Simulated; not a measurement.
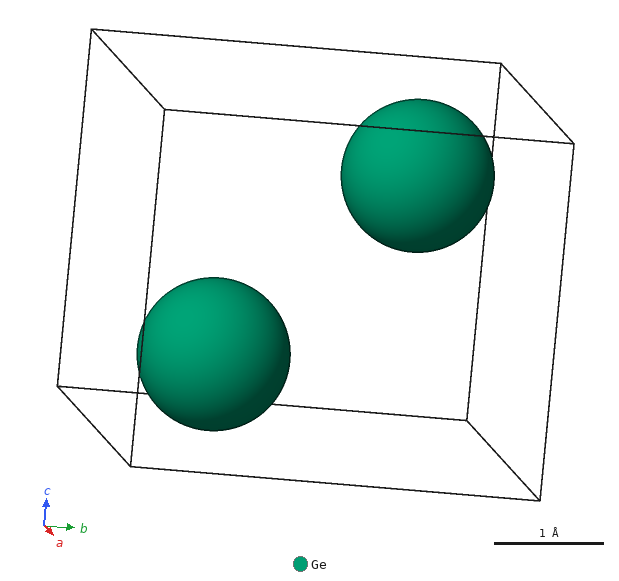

Shown here is a spheres-only view of the crystal, taken slightly off an axis. The frame is the conventional unit cell; atoms at its boundary are shown with their periodic copies.

Describe the arrangement of the atoms.

The element is germanium. The lattice is primitive triclinic and the space group P-1 (No. 2). The cell holds two atoms.

The initial geometry was a structure listed in the Materials Project. The cell was then strained or its atoms displaced on purpose. It went into a calculation with the program.

The PBEsol single point behind this (2 atoms in its input) took 23 s on 2 threads of Arm Neoverse V1, with a peak memory of 0.97 GiB. The host was shared, and the program was a development build.
